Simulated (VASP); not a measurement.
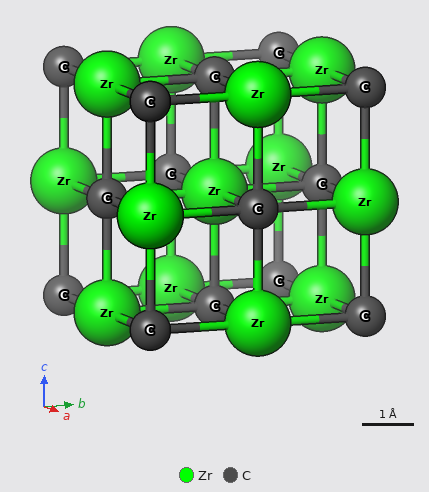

**Figure 1.** The structure as given in the input (ball-and-stick view of the cell 4 times as large as that of the calculation, set on its symmetry axes, seen slightly off an axis).

**Geometry relaxation, with input and output: ZrC (part 1 of 2)**

- system: ZrC (Fm-3m, 2 atoms in the cell)
- method: Kohn-Sham DFT of a periodic cell, LDA, VASP PAW LDA potentials, recommended, no spin polarisation (VASP 6.6.1)

The structure derives from an entry of the Crystallography Open Database.

### OSZICAR
```
N       E                     dE             d eps       ncg     rms          rms(c)
DAV:   1     0.749040226261E+02    0.74904E+02   -0.73043E+03   704   0.100E+03
DAV:   2    -0.191148537620E+02   -0.94019E+02   -0.89255E+02   820   0.285E+02
DAV:   3    -0.243054358706E+02   -0.51906E+01   -0.51454E+01  1188   0.598E+01
DAV:   4    -0.246219961205E+02   -0.31656E+00   -0.31649E+00   868   0.897E+00
DAV:   5    -0.246250574513E+02   -0.30613E-02   -0.30612E-02  1016   0.112E+00    0.224E+01
DAV:   6    -0.214380238802E+02    0.31870E+01   -0.15217E+01   780   0.277E+01    0.910E+00
DAV:   7    -0.213026077895E+02    0.13542E+00   -0.66989E-01   808   0.668E+00    0.663E+00
DAV:   8    -0.212846135034E+02    0.17994E-01   -0.13655E-01   728   0.299E+00    0.171E+00
DAV:   9    -0.212800547182E+02    0.45588E-02   -0.31757E-02   792   0.114E+00    0.544E-01
DAV:  10    -0.212799981302E+02    0.56588E-04   -0.15874E-03   832   0.488E-01    0.391E-01
DAV:  11    -0.212797868613E+02    0.21127E-03   -0.54387E-04   756   0.169E-01    0.651E-02
DAV:  12    -0.212797814369E+02    0.54244E-05   -0.20385E-05   932   0.397E-02    0.120E-02
DAV:  13    -0.212797814380E+02   -0.10803E-08   -0.14472E-06   916   0.947E-03    0.845E-04
DAV:  14    -0.212797815125E+02   -0.74511E-07   -0.25266E-08   416   0.159E-03
   1 F= -.21279782E+02 E0= -.21278729E+02  d E =-.212798E+02
       N       E                     dE             d eps       ncg     rms          rms(c)
DAV:   1    -0.212881826748E+02   -0.84012E-02   -0.31478E-01   708   0.654E+00    0.133E+00
DAV:   2    -0.212802583156E+02    0.79244E-02   -0.20728E-02   708   0.176E+00    0.379E-01
DAV:   3    -0.212787599788E+02    0.14983E-02   -0.84175E-03   980   0.797E-01    0.148E-01
DAV:   4    -0.212789585603E+02   -0.19858E-03   -0.16025E-04   964   0.948E-02    0.901E-02
DAV:   5    -0.212791278753E+02   -0.16931E-03   -0.35933E-04  1116   0.104E-01    0.135E-02
DAV:   6    -0.212791282279E+02   -0.35268E-06   -0.22127E-06   756   0.134E-02    0.116E-02
DAV:   7    -0.212791281587E+02    0.69246E-07   -0.59634E-07   716   0.104E-02
   2 F= -.21279128E+02 E0= -.21278069E+02  d E =0.653354E-03
       N       E                     dE             d eps       ncg     rms          rms(c)
DAV:   1    -0.212839642367E+02   -0.48360E-02   -0.13912E-01   708   0.437E+00    0.876E-01
DAV:   2    -0.212805266685E+02    0.34376E-02   -0.95164E-03   708   0.118E+00    0.253E-01
DAV:   3    -0.212798387177E+02    0.68795E-03   -0.35955E-03   964   0.523E-01    0.945E-02
DAV:   4    -0.212799246129E+02   -0.85895E-04   -0.75660E-05  1008   0.629E-02    0.606E-02
DAV:   5    -0.212799988302E+02   -0.74217E-04   -0.14868E-04  1112   0.669E-02    0.976E-03
DAV:   6    -0.212799990589E+02   -0.22873E-06   -0.96375E-07   728   0.821E-03    0.101E-02
DAV:   7    -0.212799985584E+02    0.50050E-06   -0.39677E-07   820   0.352E-03    0.481E-03
DAV:   8    -0.212799987789E+02   -0.22053E-06   -0.14304E-07   460   0.421E-03    0.280E-03
DAV:   9    -0.212799987820E+02   -0.30952E-08   -0.35728E-08   364   0.143E-03
   3 F= -.21279999E+02 E0= -.21278943E+02  d E =-.217270E-03
```

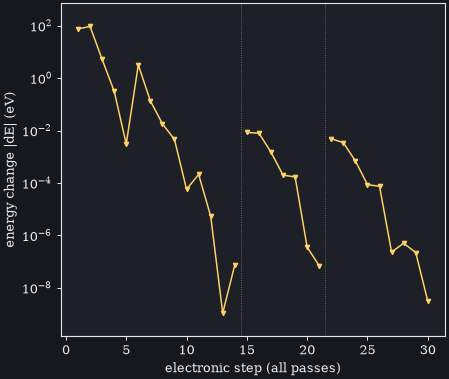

**Figure 2.** Convergence of the self-consistent field: energy change |dE| against the electronic step. Each stretch between dotted lines is the SCF of one geometry step of a relaxation. The 3 ionic steps take 7 to 14 electronic steps each. The density is held fixed in the first few steps, and dE rises again when its update begins.

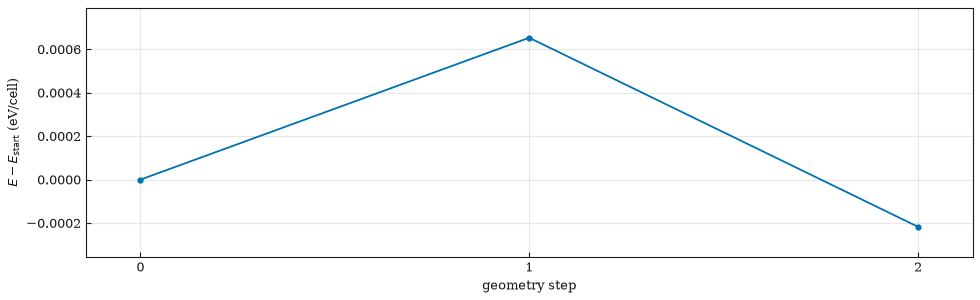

**Figure 3.** Progress of the relaxation, step by step (steps are counted from 0). The energy falls by 0.2 meV per cell of the calculation in 2 geometry steps. All forces vanish by symmetry, so only the cell relaxes. The atoms keep their places relative to the cell (all moves are under 0.005 Å). The volume changes by −0.3 %, with a = b = c 4.631 → 4.626 Å (−0.1 %). The space group stays Fm-3m (No. 225).

### Parts of OUTCAR
```
EDIFF = 1E-7
   EDIFFG = -0.002
   ENCUT = 350
   GGA = CA
   IBRION = 2
   ISIF = 3
   ISMEAR = 0
   LASPH = True
   LREAL = False
   NELM = 100
   NSW = 80
   PREC = Accurate

 ion  position               nearest neighbor table
   1  0.500  0.500  0.500-   2 2.32   2 2.32   2 2.32   2 2.32   2 2.32   2 2.32
   2  0.000  0.000  0.000-   1 2.32   1 2.32   1 2.32   1 2.32   1 2.32   1 2.32

  LATTYP: Found a face centered cubic cell.
 ALAT       =     4.6307595952

  Lattice vectors:

 A1 = (   0.0000000000,   2.3153797976,   2.3153797976)
 A2 = (   2.3153797976,   0.0000000000,   2.3153797976)
 A3 = (   2.3153797976,   2.3153797976,   0.0000000000)

Analysis of symmetry for initial positions (statically):
=====================================================================
 Subroutine PRICEL returns:
 Original cell was already a primitive cell.

 Routine SETGRP: Setting up the symmetry group for a
 face centered cubic supercell.

 Subroutine GETGRP returns: Found 48 space group operations
 (whereof 48 operations were pure point group operations)
 out of a pool of 48 trial point group operations.

The static configuration has the point symmetry O_h .

Analysis of symmetry for dynamics (positions and initial velocities):
=====================================================================
 Subroutine PRICEL returns:
 Original cell was already a primitive cell.

 Routine SETGRP: Setting up the symmetry group for a
 face centered cubic supercell.

 Subroutine GETGRP returns: Found 48 space group operations
 (whereof 48 operations were pure point group operations)
 out of a pool of 48 trial point group operations.

The dynamic configuration has the point symmetry O_h .

 Subroutine INISYM returns: Found 48 space group operations
 (whereof 48 operations are pure point group operations),
 and found     1 'primitive' translations

----------------------------------------------------------------------------------------

                                     Primitive cell

  volume of cell :      24.8254

  direct lattice vectors                    reciprocal lattice vectors
     0.000000000  2.315379798  2.315379798    -0.215947293  0.215947293  0.215947293
     2.315379798  0.000000000  2.315379798     0.215947293 -0.215947293  0.215947293
     2.315379798  2.315379798  0.000000000     0.215947293  0.215947293 -0.215947293

  length of vectors
     3.274441512  3.274441512  3.274441512     0.374031684  0.374031684  0.374031684

  position of ions in fractional coordinates (direct lattice)
     0.500000000  0.500000000  0.500000000
     0.000000000  0.000000000  0.000000000

  ion indices of the primitive-cell ions
   primitive index   ion index
                 1           1
                 2           2

----------------------------------------------------------------------------------------

 KPOINTS: k-points

Automatic generation of k-mesh.
 Grid dimensions read from file:
 generate k-points for:    8    8    8

 Generating k-lattice:

  Cartesian coordinates                     Fractional coordinates (reciprocal lattice)
    -0.026993412  0.026993412  0.026993412     0.125000000  0.000000000  0.000000000
     0.026993412 -0.026993412  0.026993412     0.000000000  0.125000000  0.000000000
     0.026993412  0.026993412 -0.026993412     0.000000000  0.000000000  0.125000000

  Length of vectors
     0.046753960  0.046753960  0.046753960

  Shift w.r.t. Gamma in fractional coordinates (k-lattice)
     0.000000000  0.000000000  0.000000000

 Subroutine IBZKPT returns following result:
 ===========================================

 Found     29 irreducible k-points:

 Following reciprocal coordinates:
            Coordinates               Weight
  0.000000  0.000000  0.000000      1.000000
  0.125000  0.000000  0.000000      8.000000
  0.250000  0.000000  0.000000      8.000000
  0.375000  0.000000  0.000000      8.000000
  0.500000  0.000000  0.000000      4.000000
  0.125000  0.125000  0.000000      6.000000
  0.250000  0.125000  0.000000     24.000000
  0.375000  0.125000  0.000000     24.000000
  0.500000  0.125000  0.000000     24.000000
 -0.375000  0.125000  0.000000     24.000000
 -0.250000  0.125000  0.000000     24.000000
 -0.125000  0.125000  0.000000     12.000000
  0.250000  0.250000  0.000000      6.000000
  0.375000  0.250000  0.000000     24.000000
  0.500000  0.250000  0.000000     24.000000
 -0.375000  0.250000  0.000000     24.000000
 -0.250000  0.250000  0.000000     12.000000
  0.375000  0.375000  0.000000      6.000000
  0.500000  0.375000  0.000000     24.000000
 -0.375000  0.375000  0.000000     12.000000
  0.500000  0.500000  0.000000      3.000000
  0.375000  0.250000  0.125000     24.000000
  0.500000  0.250000  0.125000     48.000000
 -0.375000  0.250000  0.125000     24.000000
 [... further k-points ...]
   k-points           NKPTS =     29   k-points in BZ     NKDIM =     29   number of bands    NBANDS=     12
   number of dos      NEDOS =    301   number of ions     NIONS =      2
   total plane-waves  NPLWV =   8000
   dimension x,y,z NGX =    20 NGY =   20 NGZ =   20
   dimension x,y,z NGXF=    40 NGYF=   40 NGZF=   40
   ions per type =               1   1
   NGX,Y,Z   is equivalent  to a cutoff of  10.15, 10.15, 10.15 a.u.
   NGXF,Y,Z  is equivalent  to a cutoff of  20.31, 20.31, 20.31 a.u.
 SYSTEM =  unknown system
   PREC   = accura    normal or accurate (medium, high low for compatibility)
   ISTART =      0    job   : 0-new  1-cont  2-samecut
   ICHARG =      2    charge: 1-file 2-atom 10-const
   ISPIN  =      1    spin polarized calculation?
   LNONCOLLINEAR =      F non collinear calculations
   LSORBIT =      F    spin-orbit coupling
   LASPH  =      T    aspherical Exc in radial PAW
   ENCUT  =  350.0 eV  25.72 Ry    5.07 a.u.   4.99  4.99  4.99*2*pi/ulx,y,z
   NELM   =    100;   NELMIN=  2; NELMDL= -5     # of ELM steps
   EDIFF  = 0.1E-06   stopping-criterion for ELM
   LREAL  =      F    real-space projection
   EDIFFG = -.2E-02   stopping-criterion for IOM
   NSW    =     80    number of steps for IOM
   IBRION =      2    ionic relax: 0-MD 1-quasi-New 2-CG
   NFREE  =      1    steps in history (QN), initial steepest desc. (CG)
   ISIF   =      3    stress and relaxation
   ISYM   =      2    0-nonsym 1-usesym 2-fastsym
   POTIM  = 0.5000    time-step for ionic-motion
   TEBEG  =    0.0;   TEEND  =   0.0 temperature during run
   PSTRESS=    0.0 pullay stress
   NELECT =      16.0000    total number of electrons
   NUPDOWN=      -1.0000    fix difference up-down
   EMIN   =  10.00;   EMAX   =-10.00  energy-range for DOS
   EFERMI =   0.00;   METHOD = LEGACY
   ISMEAR =     0;   SIGMA  =   0.10  broadening in eV -4-tet -1-fermi 0-gaus
   EFERMI_NEDOS =   21; number of points for ismear=-14 and -15
   IALGO  =     38    algorithm
   IMIX   =      4    mixing-type and parameters
     AMIX     =   0.40;   BMIX     =  1.00
     AMIX_MAG =   1.60;   BMIX_MAG =  1.00
  volume/ion in A,a.u.               =      12.41        83.77
  Fermi-wavevector in a.u.,A,eV,Ry     =   1.414108  2.672277 27.207591  1.999702
  Thomas-Fermi vector in A             =   2.535684
   LORBIT       =      0    0 simple, 1 ext, 2 COOP (PROOUT), +10 PAW based schemes
   GGA     = CA    functional components
   LHFCALC =     F    Hartree Fock is set to
   AEXX    =    0.0000 exact exchange contribution
   IVDW    =     0    specifies the selected vdW correction
   LEPSILON=     F    determine dielectric tensor
   LRPA    =     F    only Hartree local field effects (RPA)
 conjugate gradient relaxation of ions
 non-spin polarized calculation
 Gauss-broadening in eV      SIGMA  =   0.10
  energy-cutoff  :      350.00
  volume of cell :       24.83
 maximum number of plane-waves:       380
   NGX =  9   NGY =  9   NGZ =  9

--------------------------------------- Ionic step        1  -------------------------------------------

 number of electron      16.0000001 magnetization

 Free energy of the ion-electron system (eV)
  ---------------------------------------------------
  ext. energy  EPLUGINS =         0.00000000
  ---------------------------------------------------
  free energy    TOTEN  =       -21.27978151 eV

  energy without entropy =      -21.27767565  energy(sigma->0) =      -21.27872858

------------------------ aborting loop because EDIFF is reached ----------------------------------------

  FORCE on cell =-STRESS in cart. coord.  units (eV):
  Direction    XX          YY          ZZ          XY          YZ          ZX
  --------------------------------------------------------------------------------------
  -------------------------------------------------------------------------------------
  Total       -0.1339128     -0.1339128     -0.1339128      0.0000000     -0.0000000      0.0000000
  in kB       -8.6424300     -8.6424300     -8.6424300      0.0000000     -0.0000000      0.0000000
  external PRESSURE =      -8.6424300 kB  Pullay stress =       0.0000000 kB

 VOLUME and BASIS-vectors are now :
 -----------------------------------------------------------------------------
  energy-cutoff  :      350.00
  volume of cell :       24.83
      direct lattice vectors                 reciprocal lattice vectors
     0.000000000  2.315379798  2.315379798    -0.215947293  0.215947293  0.215947293
     2.315379798  0.000000000  2.315379798     0.215947293 -0.215947293  0.215947293
     2.315379798  2.315379798  0.000000000     0.215947293  0.215947293 -0.215947293

 POSITION                                       TOTAL-FORCE (eV/Angst)
```

Run time: the LDA cell relaxation behind this (2 atoms in its input) took 13 s of wall time on one MPI rank of Intel Xeon Platinum 8488C (Sapphire Rapids). The command was `mpirun -np 1 vasp_std > vasp.out`. The host was shared, so the time is rough.
